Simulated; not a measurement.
# N_i (void) in Al2O3 (R-3c), charge 0, part 2 of 2

One charge state (0) of a interstitial in Al2O3 (R-3c), run in a cell of 80 host atoms with 1 N put in.

Plane-wave PAW DFT, PBEsol; relaxation and single points of a defect supercell.

So far: Set-up; Relaxation, PBEsol.

**2. Relaxation, PBEsol (continued)**

Level of this step: plane-wave PAW DFT, PBEsol; relaxation of all atoms of a defect supercell; PAW set soft_1.

Step by step:

| step | energy less that of the first step (eV) | largest force component (eV/Å) |
| --- | --- | --- |
| 1 | 0.0000 | 4.6579 |
| 2 | -2.7333 | 2.3274 |
| 3 | -3.8353 | 1.3968 |
| 4 | -4.0789 | 0.7045 |
| 5 | -4.2599 | 1.2763 |
| 6 | -4.6348 | 1.9446 |
| 7 | -4.8146 | 2.2693 |
| 8 | -5.2752 | 0.5687 |
| 9 | -5.3370 | 0.5997 |
| 10 | -5.4664 | 0.6061 |
| 11 | -5.5344 | 0.7614 |
| 12 | -5.6974 | 0.7646 |
| 13 | -5.7215 | 0.5093 |
| 14 | -5.7666 | 0.2298 |
| 15 | -5.7783 | 0.0689 |
| 16 | -5.7802 | 0.0229 |
| 17 | -5.7803 | 0.0027 |

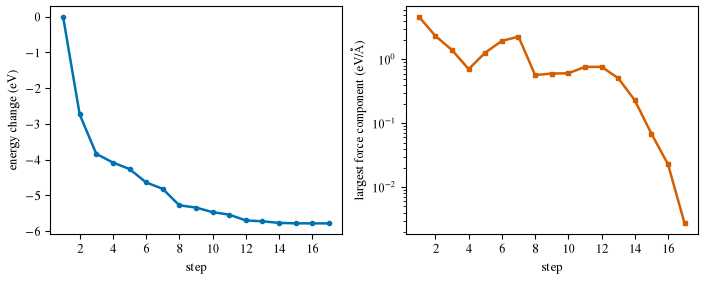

Energy and largest force along the relaxation.

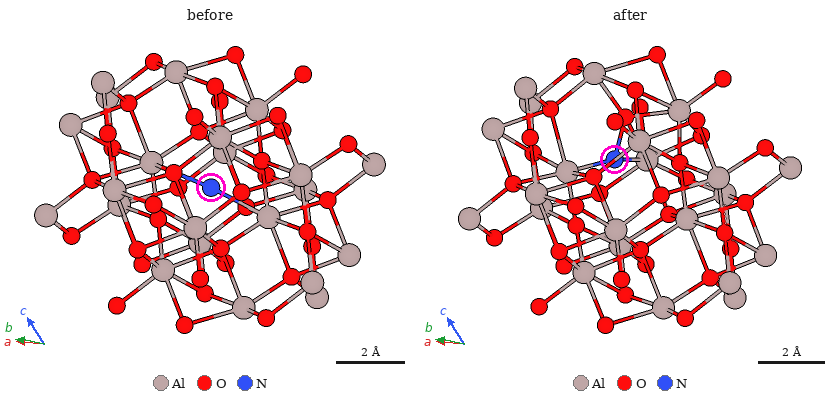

Before and after: the atoms that start within 5 Å of the centre. N81, which moves most, is ringed if it is among them.

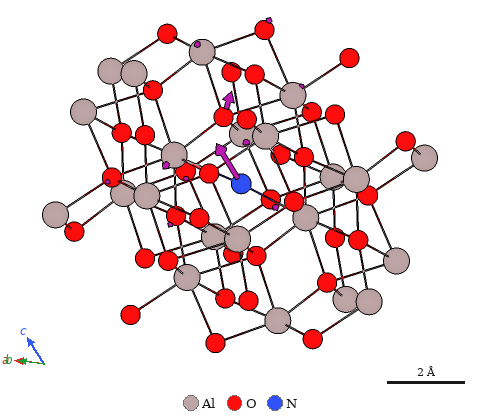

Displacements in the relaxation from the typed sites near the centre, scaled, the mean shift taken out; the longest in the cell stands for 1.48 Å.

The atoms that moved most (Å, from the sites as typed, ahead of the random displacement, the mean shift of all atoms taken out):

```
atom      dx      dy      dz  length
 N81   0.923  -0.703   0.917   1.479
 O47   0.033  -0.583   0.076   0.589
Al63  -0.091   0.249   0.071   0.274
 O59   0.080   0.097  -0.161   0.205
Al44   0.129   0.085  -0.122   0.197
 O18  -0.049  -0.187   0.006   0.193
 Al2  -0.115  -0.063   0.118   0.176
 O75  -0.001   0.171   0.028   0.173
```

The largest force component ends at 0.0027 eV/Å, within the tolerance of 0.02 eV/Å. The energy fell by 5.78 eV, counted from the randomly displaced start.

Neighbours of N81 at the end:

```
atom  distance (Å)
 O47         1.327
Al63         1.800
Al44         1.857
 O75         2.336
 O59         2.436
 O48         2.469
 O50         2.563
 Al1         2.608
```

Among the atoms that came to bonding distance: O47–N81 1.33 Å (from 1.93).

**3. Single point**

The relaxed structure is kept and the sampling changed to a 2×2×2 shifted mesh. This run also reports how far each state near the gap is spread, and the spin density at the nuclei.

The sampling is now a 2×2×2 shifted mesh.

The input, q0_M1.point/input.yaml:

```yaml
crystal:
  checkpoint: "../q0_M1.relax.run"
  host: checkpoint
basis:
  ecutwfc: 420
  xc_grid: 2
hamiltonian:
  xc: pbesol
  pseudopotentials: { kind: paw, paw: { folder: soft_1 }, xc_functional: pbe }
kpoints:
  mp_grid: { grid: [2, 2, 2], shift: [0.5, 0.5, 0.5] }
magnetization:
  spin_polarized: true
  initial_magnetization: 1
  spin_locking: { lock_magnetization: hard }
scf:
  occupations: { method: fermi_dirac, width: 0.01 }
  max_iter: 60
output:
  forces: true
  eigenvalues: true
  charged_corrections:
    epsilon: [3.29, 3.29, 3.26]
    static_epsilon: [9.66, 9.66, 11.75]
    defect_position: [0.494839, 0.495925, 0.009237]
  eigenstates: { localisation: true }
  populations: true
  efg: {}
  band_densities: [{ bands: [v1, v1] }, { bands: [c1, c1] }]
  write_density: true
  write_potential: true
  volumetric_format: npy
  elf: true
checkpoint:
  read: "../q0_M1.relax.run"
  write: "../q0_M1.point.run"
  compress: false
  write_wavefunctions: false
  write_every: 100000
```

Command:

```console
dft run input.yaml --threads 4 --pin off --max-ram 7536MiB --backend cpu --events-out ev --progress --plain --runs-dir out
```

Numbers of over 12 decimals in the logs are rounded to 6 here.

The program printed:

```text
[...]
crystal.checkpoint: the structure is that of <dir>, a `relax` run, at its step 17: its result, under pbesol at a charge of 0 e; 81 atoms read, 0 with a starting moment; crystal.structure_sha256 for this input is
[...]
Crystal: 81 atoms, lattice volume = 684.717 Å³
Basis set: ecut = 420 eV, 13355 PW (Γ), exchange–correlation on 144×144×144 points (8 copies of the dense FFT grid, shifted against one another)
Bands: 276, of which v1, the nominal top of the filled ones, is band 195 counted from 1 (194 counted from 0)
Symmetry: 1 space group operations
[...]
k-points: 4 of 8 (time reversal used)
[...]
Stability of the state it starts from, as read at its close in the collinear treatment: not read negative (Ritz values of 1 − χ₀K, real part plus size of imaginary part, from 0.97 to 1.2, by its mixing steps under no symmetry); [...]
Starting moments: Σ|m| = 1 μB on 81 of 81 sites; this step starts from the density that it was given
[...]
iter 1 solved again at ethr=1.87e-7 eV; its pass at ethr=3.10e-3 eV (dr2=7.27e-4 eV) is discarded
[...]
SCF iter   6: F=-44202.472464 eV  HF=-44202.472464 eV  |F-HF|=1.38e-9  |Δ(HF+E_count)|=   1.30e-8  Δρ=7.11e-7 (↑6.85e-7 ↓7.11e-7)  dr2=1.17e-8  dr2_m=1.40e-10  M=1.000 μB ∫|m|=1.067 μB  ethr=2.57e-11  ⟨swp⟩=13.1  Hψ=13581  notcnv=0
SCF 1 converged in 6 iterations: F = -44202.472464 eV  dr2 = 1.17e-8
[...]
SCF converged after 6 iterations
[...]
Magnetization: 1.0000 μB (195.0000 up, 194.0000 down)
Absolute magnetization: 1.0690 μB (∫|ρ↑−ρ↓|, with the PAW one-centre terms)
[...]
Per-site moments (μB) at R_I (Å): [(0.00466315, 0.737854), (0.000209723, 0.732998), (0.00033832, 0.754799), [... 78 left out ...]
Free energy (F): -44202.472464 eV
[...]
Internal energy: -44202.472464 eV  (E = F + TS)
E sigma→0 (E₀):  -44202.472464 eV
Fermi energy:    10.077525 (↑ 11.708226, ↓ 9.989851) eV
[...]
--- Forces (eV/Å), atoms counted from 1 ---
  atom   1  Al     0.00340502    -0.00110727     0.01450859
  atom   2  Al     0.00106477     0.00301989    -0.01297589
  [... 7 atoms left out ...]
  atom  10  O     -0.00909378     0.00365760    -0.00599831
  [... 1 atom left out ...]
  atom  12  Al    -0.00278719    -0.00191182    -0.00495708
  [... 11 atoms left out ...]
  atom  24  Al     0.00551382    -0.00111917    -0.00317240
  [... 3 atoms left out ...]
  atom  28  O      0.00339976     0.02017593     0.00665290
  [... 7 atoms left out ...]
  atom  36  O      0.00605691     0.01216362    -0.00398889
  [... 10 atoms left out ...]
  atom  47  O     -0.00901099    -0.00277934    -0.00666011
  [... 11 atoms left out ...]
  atom  59  O      0.00582608    -0.00612178     0.01169418
  [... 3 atoms left out ...]
  atom  63  Al     0.00223379    -0.00071433    -0.01065913
  [... 11 atoms left out ...]
  atom  75  O     -0.00851119     0.02281667    -0.00143750
  [... 5 atoms left out ...]
  atom  81  N      0.00875481    -0.00431226     0.00425750
  max |Σ_I F_I| component: 6.26e-5 eV/Å
--- PAW observables at the nuclei: V_zz in 10²¹ V/m², potentials from the cell's mean, atoms counted from 1 ---
  [... 18 lines on atoms farther from the defect left out ...]
  atom  10  O  V_zz =    -3.603936   η = 0.6580   by run symmetry: allowed
            electrostatic potential = -624.922878 V   contact ρ = 2144.796783 e/Å³   contact ρ_s (e/Å³): all electrons +0.033310, valence +0.048655
  [... 2 lines on atoms farther from the defect left out ...]
  atom  12  Al V_zz =    +0.860868   η = 0.5775   by run symmetry: allowed
[...]
atom  24  Al V_zz =    +0.754185   η = 0.4030   by run symmetry: allowed
[...]
atom  28  O  V_zz =    -3.714700   η = 0.9616   by run symmetry: allowed
[...]
atom  36  O  V_zz =    -3.718735   η = 0.4927   by run symmetry: allowed
[...]
atom  47  O  V_zz =   +15.606357   η = 0.6913   by run symmetry: allowed
[...]
atom  59  O  V_zz =    -5.901272   η = 0.3002   by run symmetry: allowed
[...]
atom  63  Al V_zz =    -4.222907   η = 0.3530   by run symmetry: allowed
[...]
atom  75  O  V_zz =    -5.427912   η = 0.1593   by run symmetry: allowed
[...]
atom  81  N  V_zz =   -12.446050   η = 0.6339   by run symmetry: allowed
[...]
--- Band table (eV; the first three rows and the last of 8) ---
[...]
[... further k-points left out ...]
--- Löwdin populations: 81 sites ---
  site symbol       q [e]    m [muB]
     0     Al      1.7247     0.0038
     1     Al      1.7305    -0.0002
  [... 7 atoms left out ...]
     9      O      6.7643     0.0089
  [... 1 atom left out ...]
    11     Al      1.7449     0.0004
  [... 11 atoms left out ...]
    23     Al      1.7461    -0.0002
  [... 3 atoms left out ...]
    27      O      6.7720     0.0081
  [... 7 atoms left out ...]
    35      O      6.7711     0.0002
  [... 10 atoms left out ...]
    46      O      6.3948     0.1619
  [... 11 atoms left out ...]
    58      O      6.7702     0.0217
  [... 3 atoms left out ...]
    62     Al      1.7910    -0.0057
  [... 11 atoms left out ...]
    74      O      6.7799    -0.0006
  [... 5 atoms left out ...]
    80      N      5.3281     0.7138
  spilling = 0.007919 (of n_electrons = 389.000000)
--- Band densities, each state counted as filled ---
  window                                       electrons  max residual (eV)  cut levels
  bands: [v1, v1]                    1.000000 + 1.000000             2.5e-4           0
  bands: [c1, c1]                    1.000000 + 1.000000             1.4e-4           0
```

Elapsed: 2.3 min, on 4 threads of Arm Neoverse V1, shared host; peak memory 4 GiB; 9 min of CPU time.

Under PBEsol at a 2×2×2 shifted mesh the largest force component on this structure is 0.03 eV/Å.

States next to the filling edge at the first k-point, on the run's own zero (eigenstates.tsv). The participation number counts the atoms that a state is spread over, of 81; bands count from 0.

| spin | band | energy (eV) | occupation | participation | largest share on | share |
| --- | --- | --- | --- | --- | --- | --- |
| down | 188 | 7.410 | 1.00 | 39.6 | O55 | 0.07 |
| down | 189 | 7.466 | 1.00 | 32.0 | O18 | 0.08 |
| down | 190 | 7.506 | 1.00 | 12.1 | O18 | 0.24 |
| down | 191 | 7.602 | 1.00 | 42.1 | O18 | 0.05 |
| down | 192 | 7.669 | 1.00 | 21.9 | O75 | 0.12 |
| down | 193 | 9.167 | 1.00 | 4.8 | N81 | 0.36 |
| down | 194 | 10.791 | 0.00 | 2.6 | N81 | 0.59 |
| down | 195 | 14.049 | 0.00 | 78.7 | O26 | 0.02 |
| down | 196 | 15.493 | 0.00 | 76.7 | O26 | 0.02 |
| down | 197 | 16.445 | 0.00 | 57.9 | N81 | 0.04 |
| down | 198 | 16.512 | 0.00 | 62.5 | O6 | 0.04 |
| up | 189 | 7.451 | 1.00 | 34.3 | O18 | 0.08 |
| up | 190 | 7.492 | 1.00 | 12.6 | O18 | 0.22 |
| up | 191 | 7.590 | 1.00 | 42.7 | O18 | 0.04 |
| up | 192 | 7.644 | 1.00 | 22.7 | O18 | 0.13 |
| up | 193 | 8.902 | 1.00 | 5.1 | N81 | 0.35 |
| up | 194 | 9.361 | 1.00 | 3.2 | N81 | 0.51 |
| up | 195 | 14.041 | 0.00 | 78.7 | O26 | 0.02 |
| up | 196 | 15.482 | 0.00 | 76.7 | O26 | 0.02 |
| up | 197 | 16.412 | 0.00 | 41.2 | N81 | 0.07 |
| up | 198 | 16.495 | 0.00 | 67.4 | O6 | 0.03 |
| up | 199 | 16.570 | 0.00 | 54.8 | Al53 | 0.05 |

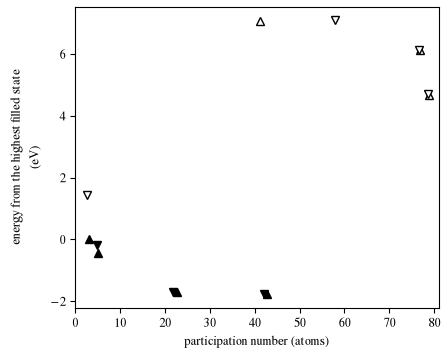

States next to the filling edge at the first k-point: energy against spread. Filled marks are occupied, open marks empty; triangles up and down are the spins.

Under PBEsol at the first k-point of a 2×2×2 shifted mesh, the highest filled state is spin up, spread over 3 of 81 atoms, and the lowest empty one, 1.43 eV above it, is spin down, spread over 3 of 81 atoms.

Valence electrons by atom (Löwdin), nearest atoms first, with the excess over far atoms of the same element, which can also hold differences between inequivalent host sites (the log counts sites from 0):

```csv
atom,distance from the centre (Å),electrons,excess
N81,1.48,5.328,-
O10,1.90,6.764,-0.010
Al12,1.92,1.745,0.001
Al63,2.02,1.791,0.047
O28,2.03,6.772,-0.002
O36,2.04,6.771,-0.003
O59,2.14,6.770,-0.004
O75,2.18,6.780,0.005
```

The largest moments in the atoms' spheres: N81 0.33, O47 0.11, O50 0.03, O48 0.02, O59 0.02, O10 0.01 μB.

Isotropic hyperfine couplings from the contact spin densities (Fermi contact term with core polarisation, no dipolar part), the largest:

| atom | isotope | distance from the centre (Å) | contact spin density (e/Å³) | A (MHz) |
| --- | --- | --- | --- | --- |
| Al1 | 27Al | 2.83 | 0.271 | 46.8 |
| Al63 | 27Al | 2.02 | -0.153 | -26.4 |
| Al44 | 27Al | 2.80 | -0.113 | -19.5 |
| N81 | 14N | 1.48 | 0.281 | 13.5 |
| O50 | 17O | 3.59 | 0.138 | -12.4 |
| O48 | 17O | 3.37 | 0.126 | -11.3 |
| O49 | 17O | 4.60 | 0.0727 | -6.5 |
| O47 | 17O | 2.43 | 0.0718 | -6.5 |
| O25 | 17O | 3.28 | 0.0538 | -4.8 |
| O59 | 17O | 2.14 | 0.0531 | -4.8 |

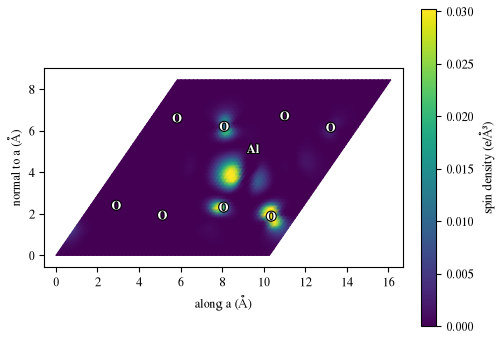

Spin density in the ab plane at fractional z = 0.009, through the centre, with atoms of O and Al within 0.45 Å of it.

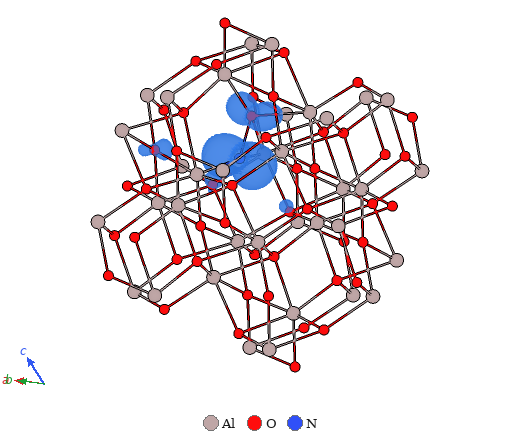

Surface of spin density = 0.047 e/Å³, which holds about 70 % of the integral of its size. Atoms within 5.5 Å of the centre are drawn.

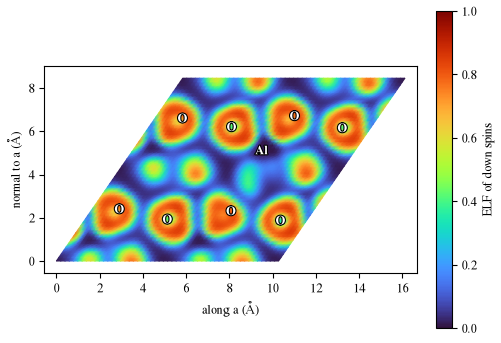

ELF of down spins in the ab plane at fractional z = 0.009, through the centre, with atoms of O and Al within 0.45 Å of it. It is the smooth field of the valence electrons, not physical close to the nuclei.

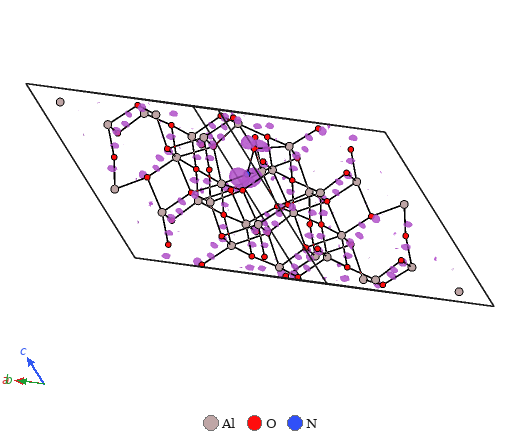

Surface of ELF of down spins = 0.85. Bonds to atoms that aren't drawn are left out.

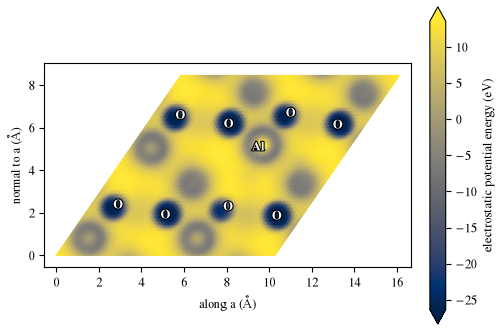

Electrostatic potential energy in the ab plane at fractional z = 0.009, through the centre, with atoms of O and Al within 0.45 Å of it. With pseudopotentials it is smooth inside the atoms' cores, unlike the true potential.

From the caveats of place-levels on the PBEsol run of this state at a 2×2×2 shifted mesh, each cut to its opening words:

- charge 0 (1 μB): its alignment with the host at atomic sites is doubtful: the mean over the far sites moves by -0.0537 eV from their farther parts to their nearer, more than [...]
- charge 0 (1 μB): its displacements don't fall off away from the defect: farther atoms stand 0.033 Å off the host's places

**4. Results**

```json
{
 "charge": "0",
 "total moment": "1.00 μB, locked in the input",
 "energy gained in the first finished relaxation of this state as set up": "5.78 eV, from the start as set up",
 "largest displacement from the places given at the start": "1.48 Å",
 "neighbours of N81": "O 1.33, Al 1.80, Al 1.86, O 2.34, O 2.44, O 2.47 Å",
 "highest filled state at the first k-point": "spin up, spread over 3 of 81 atoms",
 "lowest empty state at the first k-point": "1.43 eV above it, spin down, spread over 3 of 81 atoms",
 "largest contact hyperfine coupling": "47 MHz (27Al, Al1)"
}
```

What this shows: At charge 0 the cell relaxes by 5.78 eV from its start (a figure that depends in part on that start) in its first finished relaxation; after the last one (PBEsol) atoms stand up to 1.48 Å from the places given at the start; at the first k-point the highest filled state is spread over 3 of 81 atoms and the lowest empty one lies 1.43 eV above it. place-levels (PBEsol) holds charge 0 at 1 μB, and puts (+1/0) at 1.72 eV and (0/−1) at 3.33 eV above the valence top, with a gap of 6.04 eV. The energy fell by 5.780 eV from the randomly displaced start; against the sites as typed, N81 ends farthest off, by 1.48 Å, once the mean shift is taken out. N81 ends 1.48 Å from where it was put, so the defect's name tells the start alone. Keep in mind: PBEsol makes the gap too small and tends to spread out bound carriers.

[Logs are printed without paths, hosts, clocks, repeated set-up lines and the standing remarks that a program may print on its own settings, such as how far it seeks lower states.]

[Hosts, paths, dates, database ids (printed as entryN), source tags and the programs' standing remarks are cut or masked in the printed files.]

[A defect's name tells the site on which it was built; relaxed atoms can leave that site.]

[For some hosts the program warned that the k-mesh of the response run may be too coarse for force constants and the static dielectric constant; such warnings are not shown here.]
